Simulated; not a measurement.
# GaPNH (triplet): B3LYP, BHLYP over a scan of the distance Ga1–N2, cc-pVDZ

How well do these functionals follow the top wave-function level for GaPNH (triplet) over a scan of the distance Ga1–N2?

The runs use an electronic-structure code, Gaussian basis; cc-pVDZ, all electrons in the functionals.

The runs, in order: B3LYP, BHLYP, at 1.421 Å; 1.621 Å; 1.821 Å; 1.957 Å; 2.242 Å; 2.555 Å; 2.944 Å; 3.361 Å; 3.928 Å; 4.888 Å; 6.121 Å.

31 further runs of the same task are left out: 6 for a known fault of the program, 1 for a mislabelled method, 21 that didn't finish, 3 set aside as unsound or not needed.

### Step 1. The geometry

The geometry derives from a PBE0/def2-TZVP stationary point (not a proven minimum). One bond is set to the value named and the two fragments are kept rigid. No spin-orbit coupling is included. The filled d shell of Ga may be among the frozen orbitals whatever the setting's name suggests; the logs give the count.

4 atoms, charge 0, spin multiplicity 3.

Atoms are counted from 1 here; the program's logs count them from 0.

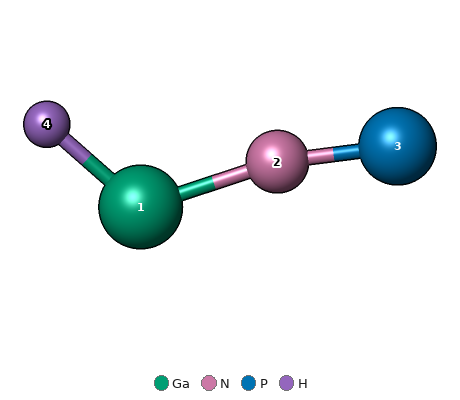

The structure; gallium teal, nitrogen pink, phosphorus blue, hydrogen purple; atoms are numbered from 1 in the order of the file.

No dispersion term is added. B3LYP takes the VWN-RPA correlation.

The geometry shown and the zero of energy belong to the point 1.821 Å. The yardstick, UCCSDT(Q), and other wave-function levels (R restricted, U unrestricted, valence and pair active spaces) come from earlier runs.

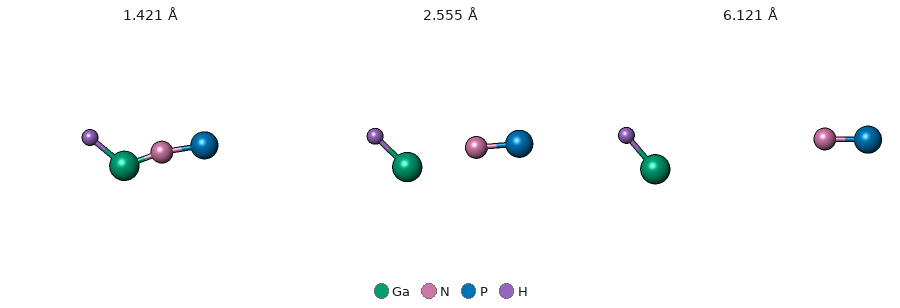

Three points of the scan; sticks are drawn by distance.

### Step 2. B3LYP, 1.421 Å

The input, in.yaml:

```yaml
crystal:
  periodic: [false, false, false]
  atoms:
    - {symbol: Ga, position_ang: [-0.000005, -0.359155, 0.854839]}
    - {symbol: N, position_ang: [-0.000042, -0.211465, -0.558466]}
    - {symbol: P, position_ang: [0.000015, -0.346952, -2.082208]}
    - {symbol: H, position_ang: [0.000031, 0.917572, 1.785835]}
basis:
  gaussian: {orbitals: cc-pVDZ}
magnetization: {spin_polarized: true, initial_magnetization: 2}
hamiltonian: {xc: {name: B3LYP}}
```

The run is started by

```console
$ dft run in.yaml --threads 1 --pin off --events-out ev --progress --plain --max-ram 2393MiB
```

The log of the run:

```text
Functional definition: B3LYP
  name "B3LYP"
  cite "Stephens, Devlin, Chabalowski & Frisch, J. Phys. Chem. 98, 11623 (1994) doi:10.1021/j100096a001"
  cite "Becke, Phys. Rev. A 38, 3098 (1988) doi:10.1103/PhysRevA.38.3098"
  cite "Lee, Yang & Parr, Phys. Rev. B 37, 785 (1988) doi:10.1103/PhysRevB.37.785"
  cite "Vosko, Wilk & Nusair, Can. J. Phys. 58, 1200 (1980) doi:10.1139/p80-159"
  parameter a0 = 0.2
  parameter ax = 0.72
  parameter ac = 0.81
  exchange = (1 - a0 - ax)*slater_x + ax*b88_x + a0*exact_x
  correlation = (1 - ac)*vwn_rpa_c + ac*lyp_c
699 factors; integrals over basis functions are off by at most 8.9e-4 eV
mean field evaluation 1: about -63157.1677 eV, gradient 5.1e1 eV
mean field evaluation 2: about -63099.1913 eV, gradient 1.0e2 eV
mean field evaluation 4: about -63167.2650 eV, gradient 1.1e1 eV
mean field evaluation 8: about -63168.3511 eV, gradient 5.5e-1 eV
mean field evaluation 16: about -63168.3541 eV, gradient 3.7e-4 eV
mean field -63168.35412988 eV, -2321.3941972248 hartree, gradient 3.4e-5 eV, S^2 2.019246; 2 other end points of the search recorded, 0 dependent functions left out
reference -63168.35435256 eV, -2321.3942054081 hartree; 28, 26 occupied and 36, 38 virtual orbitals, 699 factors
Total energy: -63168.35435256 eV, -2321.3942054081 hartree
```

Run time: 3.1 s. Hardware: 1 thread of Arm Neoverse V2, shared host.

From the report: ⟨S²⟩ of the determinant 2.019 (pure triplet: 2.00).

### Step 3. B3LYP, 1.621 Å

The input, in.yaml:

```yaml
crystal:
  periodic: [false, false, false]
  atoms:
    - {symbol: Ga, position_ang: [-0.000002, -0.369548, 0.954297]}
    - {symbol: N, position_ang: [-0.000045, -0.201072, -0.657924]}
    - {symbol: P, position_ang: [0.000012, -0.336559, -2.181666]}
    - {symbol: H, position_ang: [0.000034, 0.907179, 1.885293]}
basis:
  gaussian: {orbitals: cc-pVDZ}
magnetization: {spin_polarized: true, initial_magnetization: 2}
hamiltonian: {xc: {name: B3LYP}}
```

Same command.

The log of the run, cut to the lines that bear on the results:

```text
Functional definition: B3LYP
  name "B3LYP"
  cite "Stephens, Devlin, Chabalowski & Frisch, J. Phys. Chem. 98, 11623 (1994) doi:10.1021/j100096a001"
  cite "Becke, Phys. Rev. A 38, 3098 (1988) doi:10.1103/PhysRevA.38.3098"
  cite "Lee, Yang & Parr, Phys. Rev. B 37, 785 (1988) doi:10.1103/PhysRevB.37.785"
  cite "Vosko, Wilk & Nusair, Can. J. Phys. 58, 1200 (1980) doi:10.1139/p80-159"
[...]
698 factors; integrals over basis functions are off by at most 9.2e-4 eV
[...]
mean field -63171.28142613 eV, -2321.5017733779 hartree, gradient 2.0e-5 eV, S^2 2.017639; 2 other end points of the search recorded, 0 dependent functions left out
reference -63171.28165005 eV, -2321.5017816067 hartree; 28, 26 occupied and 36, 38 virtual orbitals, 698 factors
Total energy: -63171.28165005 eV, -2321.5017816067 hartree
```

Run time: 3.5 s. Hardware: 1 thread of Arm Neoverse V2, shared host.

From the report: ⟨S²⟩ of the determinant 2.018 (pure triplet: 2.00).

### Step 4. B3LYP, 1.821 Å

The input, in.yaml:

```yaml
crystal:
  periodic: [false, false, false]
  atoms:
    - {symbol: Ga, position_ang: [0.000001, -0.379916, 1.053510]}
    - {symbol: N, position_ang: [-0.000047, -0.190704, -0.757137]}
    - {symbol: P, position_ang: [0.000010, -0.326191, -2.280879]}
    - {symbol: H, position_ang: [0.000037, 0.896811, 1.984506]}
basis:
  gaussian: {orbitals: cc-pVDZ}
magnetization: {spin_polarized: true, initial_magnetization: 2}
hamiltonian: {xc: {name: B3LYP}}
```

The command is unchanged.

The log of the run, cut to the lines that bear on the results:

```text
Functional definition: B3LYP
  name "B3LYP"
  cite "Stephens, Devlin, Chabalowski & Frisch, J. Phys. Chem. 98, 11623 (1994) doi:10.1021/j100096a001"
  cite "Becke, Phys. Rev. A 38, 3098 (1988) doi:10.1103/PhysRevA.38.3098"
  cite "Lee, Yang & Parr, Phys. Rev. B 37, 785 (1988) doi:10.1103/PhysRevB.37.785"
  cite "Vosko, Wilk & Nusair, Can. J. Phys. 58, 1200 (1980) doi:10.1139/p80-159"
[...]
694 factors; integrals over basis functions are off by at most 9.5e-4 eV
[...]
mean field -63171.94736499 eV, -2321.5262461795 hartree, gradient 1.5e-5 eV, S^2 2.012404; 2 other end points of the search recorded, 0 dependent functions left out
reference -63171.94758957 eV, -2321.5262544328 hartree; 28, 26 occupied and 36, 38 virtual orbitals, 694 factors
Total energy: -63171.94758957 eV, -2321.5262544328 hartree
```

Run time: 3.6 s. Hardware: 1 thread of Arm Neoverse V2, shared host.

From the report: ⟨S²⟩ of the determinant 2.012 (pure triplet: 2.00).

### Step 5. B3LYP, 1.957 Å

The input, in.yaml:

```yaml
crystal:
  periodic: [false, false, false]
  atoms:
    - {symbol: Ga, position_ang: [0.000003, -0.387009, 1.121387]}
    - {symbol: N, position_ang: [-0.000049, -0.183611, -0.825014]}
    - {symbol: P, position_ang: [0.000008, -0.319098, -2.348756]}
    - {symbol: H, position_ang: [0.000039, 0.889718, 2.052383]}
basis:
  gaussian: {orbitals: cc-pVDZ}
magnetization: {spin_polarized: true, initial_magnetization: 2}
hamiltonian: {xc: {name: B3LYP}}
```

Launched as before.

The log of the run, cut to the lines that bear on the results:

```text
Functional definition: B3LYP
  name "B3LYP"
  cite "Stephens, Devlin, Chabalowski & Frisch, J. Phys. Chem. 98, 11623 (1994) doi:10.1021/j100096a001"
  cite "Becke, Phys. Rev. A 38, 3098 (1988) doi:10.1103/PhysRevA.38.3098"
  cite "Lee, Yang & Parr, Phys. Rev. B 37, 785 (1988) doi:10.1103/PhysRevB.37.785"
  cite "Vosko, Wilk & Nusair, Can. J. Phys. 58, 1200 (1980) doi:10.1139/p80-159"
[...]
694 factors; integrals over basis functions are off by at most 9.6e-4 eV
[...]
mean field -63171.87715285 eV, -2321.5236659311 hartree, gradient 1.3e-5 eV, S^2 2.009620; 2 other end points of the search recorded, 0 dependent functions left out
reference -63171.87737797 eV, -2321.5236742041 hartree; 28, 26 occupied and 36, 38 virtual orbitals, 694 factors
Total energy: -63171.87737797 eV, -2321.5236742041 hartree
```

Wall time 3.9 s (1 thread of Arm Neoverse V2, shared host).

From the report: ⟨S²⟩ of the determinant 2.010 (pure triplet: 2.00).

From 1.821 Å: +1.6 kcal/mol.

### Step 6. B3LYP, 2.242 Å

The input, in.yaml:

```yaml
crystal:
  periodic: [false, false, false]
  atoms:
    - {symbol: Ga, position_ang: [0.000006, -0.401820, 1.263115]}
    - {symbol: N, position_ang: [-0.000053, -0.168800, -0.966742]}
    - {symbol: P, position_ang: [0.000004, -0.304287, -2.490484]}
    - {symbol: H, position_ang: [0.000042, 0.874907, 2.194111]}
basis:
  gaussian: {orbitals: cc-pVDZ}
magnetization: {spin_polarized: true, initial_magnetization: 2}
hamiltonian: {xc: {name: B3LYP}}
```

The command is unchanged.

The log of the run, cut to the lines that bear on the results:

```text
Functional definition: B3LYP
  name "B3LYP"
  cite "Stephens, Devlin, Chabalowski & Frisch, J. Phys. Chem. 98, 11623 (1994) doi:10.1021/j100096a001"
  cite "Becke, Phys. Rev. A 38, 3098 (1988) doi:10.1103/PhysRevA.38.3098"
  cite "Lee, Yang & Parr, Phys. Rev. B 37, 785 (1988) doi:10.1103/PhysRevB.37.785"
  cite "Vosko, Wilk & Nusair, Can. J. Phys. 58, 1200 (1980) doi:10.1139/p80-159"
[...]
696 factors; integrals over basis functions are off by at most 8.9e-4 eV
[...]
mean field -63171.28882786 eV, -2321.5020453862 hartree, gradient 1.0e-6 eV, S^2 2.007318; 3 other end points of the search recorded, 0 dependent functions left out
reference -63171.28905631 eV, -2321.5020537817 hartree; 28, 26 occupied and 36, 38 virtual orbitals, 696 factors
Total energy: -63171.28905631 eV, -2321.5020537817 hartree
```

It took 6 s on 1 thread of Arm Neoverse V2, shared host.

From the report: ⟨S²⟩ of the determinant 2.007 (pure triplet: 2.00).

From 1.821 Å: +15.2 kcal/mol.

### Step 7. B3LYP, 2.555 Å

The input, in.yaml:

```yaml
crystal:
  periodic: [false, false, false]
  atoms:
    - {symbol: Ga, position_ang: [0.000010, -0.418085, 1.418768]}
    - {symbol: N, position_ang: [-0.000057, -0.152535, -1.122395]}
    - {symbol: P, position_ang: [0.000000, -0.288022, -2.646137]}
    - {symbol: H, position_ang: [0.000046, 0.858642, 2.349764]}
basis:
  gaussian: {orbitals: cc-pVDZ}
magnetization: {spin_polarized: true, initial_magnetization: 2}
hamiltonian: {xc: {name: B3LYP}}
```

Launched as before.

The log of the run, cut to the lines that bear on the results:

```text
Functional definition: B3LYP
  name "B3LYP"
  cite "Stephens, Devlin, Chabalowski & Frisch, J. Phys. Chem. 98, 11623 (1994) doi:10.1021/j100096a001"
  cite "Becke, Phys. Rev. A 38, 3098 (1988) doi:10.1103/PhysRevA.38.3098"
  cite "Lee, Yang & Parr, Phys. Rev. B 37, 785 (1988) doi:10.1103/PhysRevB.37.785"
  cite "Vosko, Wilk & Nusair, Can. J. Phys. 58, 1200 (1980) doi:10.1139/p80-159"
[...]
696 factors; integrals over basis functions are off by at most 9.0e-4 eV
[...]
mean field -63170.62068410 eV, -2321.4774915561 hartree, gradient 9.6e-6 eV, S^2 2.006290; 3 other end points of the search recorded, 0 dependent functions left out
reference -63170.62091433 eV, -2321.4775000171 hartree; 28, 26 occupied and 36, 38 virtual orbitals, 696 factors
Total energy: -63170.62091433 eV, -2321.4775000171 hartree
```

Run time: 5.5 s. Hardware: 1 thread of Arm Neoverse V2, shared host.

From the report: ⟨S²⟩ of the determinant 2.006 (pure triplet: 2.00).

From 1.821 Å: +30.6 kcal/mol.

### Step 8. B3LYP, 2.944 Å

The input, in.yaml:

```yaml
crystal:
  periodic: [false, false, false]
  atoms:
    - {symbol: Ga, position_ang: [0.000016, -0.438300, 1.612214]}
    - {symbol: N, position_ang: [-0.000062, -0.132320, -1.315841]}
    - {symbol: P, position_ang: [-0.000005, -0.267807, -2.839583]}
    - {symbol: H, position_ang: [0.000052, 0.838427, 2.543210]}
basis:
  gaussian: {orbitals: cc-pVDZ}
magnetization: {spin_polarized: true, initial_magnetization: 2}
hamiltonian: {xc: {name: B3LYP}}
```

The command is unchanged.

The log of the run, cut to the lines that bear on the results:

```text
Functional definition: B3LYP
  name "B3LYP"
  cite "Stephens, Devlin, Chabalowski & Frisch, J. Phys. Chem. 98, 11623 (1994) doi:10.1021/j100096a001"
  cite "Becke, Phys. Rev. A 38, 3098 (1988) doi:10.1103/PhysRevA.38.3098"
  cite "Lee, Yang & Parr, Phys. Rev. B 37, 785 (1988) doi:10.1103/PhysRevB.37.785"
  cite "Vosko, Wilk & Nusair, Can. J. Phys. 58, 1200 (1980) doi:10.1139/p80-159"
[...]
696 factors; integrals over basis functions are off by at most 9.0e-4 eV
[...]
mean field -63170.10736668 eV, -2321.4586274889 hartree, gradient 2.0e-5 eV, S^2 2.005117; 4 other end points of the search recorded, 0 dependent functions left out
reference -63170.10760273 eV, -2321.4586361636 hartree; 28, 26 occupied and 36, 38 virtual orbitals, 696 factors
Total energy: -63170.10760273 eV, -2321.4586361636 hartree
```

It took 5.5 s on 1 thread of Arm Neoverse V2, shared host.

From the report: ⟨S²⟩ of the determinant 2.005 (pure triplet: 2.00).

From 1.821 Å: +42.4 kcal/mol.

### Step 9. B3LYP, 3.361 Å

The input, in.yaml:

```yaml
crystal:
  periodic: [false, false, false]
  atoms:
    - {symbol: Ga, position_ang: [0.000021, -0.459971, 1.819585]}
    - {symbol: N, position_ang: [-0.000068, -0.110649, -1.523212]}
    - {symbol: P, position_ang: [-0.000011, -0.246136, -3.046954]}
    - {symbol: H, position_ang: [0.000057, 0.816756, 2.750581]}
basis:
  gaussian: {orbitals: cc-pVDZ}
magnetization: {spin_polarized: true, initial_magnetization: 2}
hamiltonian: {xc: {name: B3LYP}}
```

Same command.

The log of the run, cut to the lines that bear on the results:

```text
Functional definition: B3LYP
  name "B3LYP"
  cite "Stephens, Devlin, Chabalowski & Frisch, J. Phys. Chem. 98, 11623 (1994) doi:10.1021/j100096a001"
  cite "Becke, Phys. Rev. A 38, 3098 (1988) doi:10.1103/PhysRevA.38.3098"
  cite "Lee, Yang & Parr, Phys. Rev. B 37, 785 (1988) doi:10.1103/PhysRevB.37.785"
  cite "Vosko, Wilk & Nusair, Can. J. Phys. 58, 1200 (1980) doi:10.1139/p80-159"
[...]
696 factors; integrals over basis functions are off by at most 9.5e-4 eV
[...]
mean field -63169.84599809 eV, -2321.4490223702 hartree, gradient 1.2e-5 eV, S^2 2.004655; 9 other end points of the search recorded, 0 dependent functions left out
reference -63169.84623630 eV, -2321.4490311243 hartree; 28, 26 occupied and 36, 38 virtual orbitals, 696 factors
Total energy: -63169.84623630 eV, -2321.4490311243 hartree
```

It took 8 s on 1 thread of Arm Neoverse V2, shared host.

From the report: ⟨S²⟩ of the determinant 2.005 (pure triplet: 2.00).

From 1.821 Å: +48.5 kcal/mol.

### Step 10. B3LYP, 3.928 Å

The input, in.yaml:

```yaml
crystal:
  periodic: [false, false, false]
  atoms:
    - {symbol: Ga, position_ang: [0.000029, -0.489436, 2.101550]}
    - {symbol: N, position_ang: [-0.000075, -0.081184, -1.805177]}
    - {symbol: P, position_ang: [-0.000018, -0.216671, -3.328919]}
    - {symbol: H, position_ang: [0.000065, 0.787291, 3.032546]}
basis:
  gaussian: {orbitals: cc-pVDZ}
magnetization: {spin_polarized: true, initial_magnetization: 2}
hamiltonian: {xc: {name: B3LYP}}
```

The command is unchanged.

The log of the run, cut to the lines that bear on the results:

```text
Functional definition: B3LYP
  name "B3LYP"
  cite "Stephens, Devlin, Chabalowski & Frisch, J. Phys. Chem. 98, 11623 (1994) doi:10.1021/j100096a001"
  cite "Becke, Phys. Rev. A 38, 3098 (1988) doi:10.1103/PhysRevA.38.3098"
  cite "Lee, Yang & Parr, Phys. Rev. B 37, 785 (1988) doi:10.1103/PhysRevB.37.785"
  cite "Vosko, Wilk & Nusair, Can. J. Phys. 58, 1200 (1980) doi:10.1139/p80-159"
[...]
696 factors; integrals over basis functions are off by at most 9.8e-4 eV
[...]
mean field -63169.69633876 eV, -2321.4435224915 hartree, gradient 2.9e-6 eV, S^2 2.004544; 7 other end points of the search recorded, 0 dependent functions left out
reference -63169.69659349 eV, -2321.4435318527 hartree; 28, 26 occupied and 36, 38 virtual orbitals, 696 factors
Total energy: -63169.69659349 eV, -2321.4435318527 hartree
```

Wall time 7 s (1 thread of Arm Neoverse V2, shared host).

From the report: ⟨S²⟩ of the determinant 2.005 (pure triplet: 2.00).

From 1.821 Å: +51.9 kcal/mol.

### Step 11. B3LYP, 4.888 Å

The input, in.yaml:

```yaml
crystal:
  periodic: [false, false, false]
  atoms:
    - {symbol: Ga, position_ang: [0.000041, -0.539324, 2.578950]}
    - {symbol: N, position_ang: [-0.000088, -0.031296, -2.282577]}
    - {symbol: P, position_ang: [-0.000031, -0.166783, -3.806319]}
    - {symbol: H, position_ang: [0.000077, 0.737403, 3.509946]}
basis:
  gaussian: {orbitals: cc-pVDZ}
magnetization: {spin_polarized: true, initial_magnetization: 2}
hamiltonian: {xc: {name: B3LYP}}
```

Same command.

The log of the run, cut to the lines that bear on the results:

```text
Functional definition: B3LYP
  name "B3LYP"
  cite "Stephens, Devlin, Chabalowski & Frisch, J. Phys. Chem. 98, 11623 (1994) doi:10.1021/j100096a001"
  cite "Becke, Phys. Rev. A 38, 3098 (1988) doi:10.1103/PhysRevA.38.3098"
  cite "Lee, Yang & Parr, Phys. Rev. B 37, 785 (1988) doi:10.1103/PhysRevB.37.785"
  cite "Vosko, Wilk & Nusair, Can. J. Phys. 58, 1200 (1980) doi:10.1139/p80-159"
[...]
696 factors; integrals over basis functions are off by at most 9.9e-4 eV
[...]
mean field -63169.61150258 eV, -2321.4404048194 hartree, gradient 7.1e-6 eV, S^2 2.004546; 7 other end points of the search recorded, 0 dependent functions left out
reference -63169.61177428 eV, -2321.4404148040 hartree; 28, 26 occupied and 36, 38 virtual orbitals, 696 factors
Total energy: -63169.61177428 eV, -2321.4404148040 hartree
```

Run time: 8 s. Hardware: 1 thread of Arm Neoverse V2, shared host.

From the report: ⟨S²⟩ of the determinant 2.005 (pure triplet: 2.00).

From 1.821 Å: +53.9 kcal/mol.

### Step 12. B3LYP, 6.121 Å

The input, in.yaml:

```yaml
crystal:
  periodic: [false, false, false]
  atoms:
    - {symbol: Ga, position_ang: [0.000057, -0.603399, 3.192112]}
    - {symbol: N, position_ang: [-0.000104, 0.032779, -2.895739]}
    - {symbol: P, position_ang: [-0.000047, -0.102708, -4.419481]}
    - {symbol: H, position_ang: [0.000093, 0.673328, 4.123108]}
basis:
  gaussian: {orbitals: cc-pVDZ}
magnetization: {spin_polarized: true, initial_magnetization: 2}
hamiltonian: {xc: {name: B3LYP}}
```

Launched as before.

The log of the run, cut to the lines that bear on the results:

```text
Functional definition: B3LYP
  name "B3LYP"
  cite "Stephens, Devlin, Chabalowski & Frisch, J. Phys. Chem. 98, 11623 (1994) doi:10.1021/j100096a001"
  cite "Becke, Phys. Rev. A 38, 3098 (1988) doi:10.1103/PhysRevA.38.3098"
  cite "Lee, Yang & Parr, Phys. Rev. B 37, 785 (1988) doi:10.1103/PhysRevB.37.785"
  cite "Vosko, Wilk & Nusair, Can. J. Phys. 58, 1200 (1980) doi:10.1139/p80-159"
[...]
696 factors; integrals over basis functions are off by at most 9.9e-4 eV
[...]
mean field -63169.58641449 eV, -2321.4394828488 hartree, gradient 4.9e-6 eV, S^2 2.004565; 7 other end points of the search recorded, 0 dependent functions left out
reference -63169.58670672 eV, -2321.4394935882 hartree; 28, 26 occupied and 36, 38 virtual orbitals, 696 factors
Total energy: -63169.58670672 eV, -2321.4394935882 hartree
```

Wall time 7 s (1 thread of Arm Neoverse V2, shared host).

From the report: ⟨S²⟩ of the determinant 2.005 (pure triplet: 2.00).

From 1.821 Å: +54.4 kcal/mol.

### Step 13. BHLYP, 1.421 Å

The input, in.yaml:

```yaml
crystal:
  periodic: [false, false, false]
  atoms:
    - {symbol: Ga, position_ang: [-0.000005, -0.359155, 0.854839]}
    - {symbol: N, position_ang: [-0.000042, -0.211465, -0.558466]}
    - {symbol: P, position_ang: [0.000015, -0.346952, -2.082208]}
    - {symbol: H, position_ang: [0.000031, 0.917572, 1.785835]}
basis:
  gaussian: {orbitals: cc-pVDZ}
magnetization: {spin_polarized: true, initial_magnetization: 2}
hamiltonian: {xc: {name: BHLYP}}
```

Same command.

The log of the run:

```text
Functional definition: BHLYP
  name "BHLYP"
  cite "Becke, J. Chem. Phys. 98, 1372 (1993) doi:10.1063/1.464304"
  cite "Becke, Phys. Rev. A 38, 3098 (1988) doi:10.1103/PhysRevA.38.3098"
  cite "Lee, Yang & Parr, Phys. Rev. B 37, 785 (1988) doi:10.1103/PhysRevB.37.785"
  parameter a = 0.5
  exchange = (1 - a)*b88_x + a*exact_x
  correlation = lyp_c
699 factors; integrals over basis functions are off by at most 8.9e-4 eV
mean field evaluation 1: about -63157.7543 eV, gradient 4.0e1 eV
mean field evaluation 2: about -63141.0395 eV, gradient 6.8e1 eV
mean field evaluation 4: about -63164.7860 eV, gradient 1.5e0 eV
mean field evaluation 8: about -63164.8495 eV, gradient 1.7e-1 eV
mean field evaluation 16: about -63164.8508 eV, gradient 6.9e-4 eV
mean field -63164.85076696 eV, -2321.2654510121 hartree, gradient 4.3e-5 eV, S^2 2.048311; 2 other end points of the search recorded, 0 dependent functions left out
reference -63164.85091809 eV, -2321.2654565662 hartree; 28, 26 occupied and 36, 38 virtual orbitals, 699 factors
Total energy: -63164.85091809 eV, -2321.2654565662 hartree
```

It took 3 s on 1 thread of Arm Neoverse V2, shared host.

From the report: ⟨S²⟩ of the determinant 2.048 (pure triplet: 2.00).

### Step 14. BHLYP, 1.621 Å

The input, in.yaml:

```yaml
crystal:
  periodic: [false, false, false]
  atoms:
    - {symbol: Ga, position_ang: [-0.000002, -0.369548, 0.954297]}
    - {symbol: N, position_ang: [-0.000045, -0.201072, -0.657924]}
    - {symbol: P, position_ang: [0.000012, -0.336559, -2.181666]}
    - {symbol: H, position_ang: [0.000034, 0.907179, 1.885293]}
basis:
  gaussian: {orbitals: cc-pVDZ}
magnetization: {spin_polarized: true, initial_magnetization: 2}
hamiltonian: {xc: {name: BHLYP}}
```

Same command.

The log of the run:

```text
Functional definition: BHLYP
  name "BHLYP"
  cite "Becke, J. Chem. Phys. 98, 1372 (1993) doi:10.1063/1.464304"
  cite "Becke, Phys. Rev. A 38, 3098 (1988) doi:10.1103/PhysRevA.38.3098"
  cite "Lee, Yang & Parr, Phys. Rev. B 37, 785 (1988) doi:10.1103/PhysRevB.37.785"
  parameter a = 0.5
  exchange = (1 - a)*b88_x + a*exact_x
  correlation = lyp_c
698 factors; integrals over basis functions are off by at most 9.2e-4 eV
mean field evaluation 1: about -63161.4431 eV, gradient 3.7e1 eV
mean field evaluation 2: about -63145.0656 eV, gradient 6.5e1 eV
mean field evaluation 4: about -63167.7116 eV, gradient 1.3e0 eV
mean field evaluation 8: about -63167.7694 eV, gradient 1.0e-1 eV
mean field evaluation 16: about -63167.7698 eV, gradient 1.3e-3 eV
mean field -63167.76977859 eV, -2321.3727227111 hartree, gradient 3.3e-5 eV, S^2 2.042708; 2 other end points of the search recorded, 0 dependent functions left out
reference -63167.76993055 eV, -2321.3727282953 hartree; 28, 26 occupied and 36, 38 virtual orbitals, 698 factors
Total energy: -63167.76993055 eV, -2321.3727282953 hartree
```

It took 3.3 s on 1 thread of Arm Neoverse V2, shared host.

From the report: ⟨S²⟩ of the determinant 2.043 (pure triplet: 2.00).

(Part 1 of 2 ends here.)
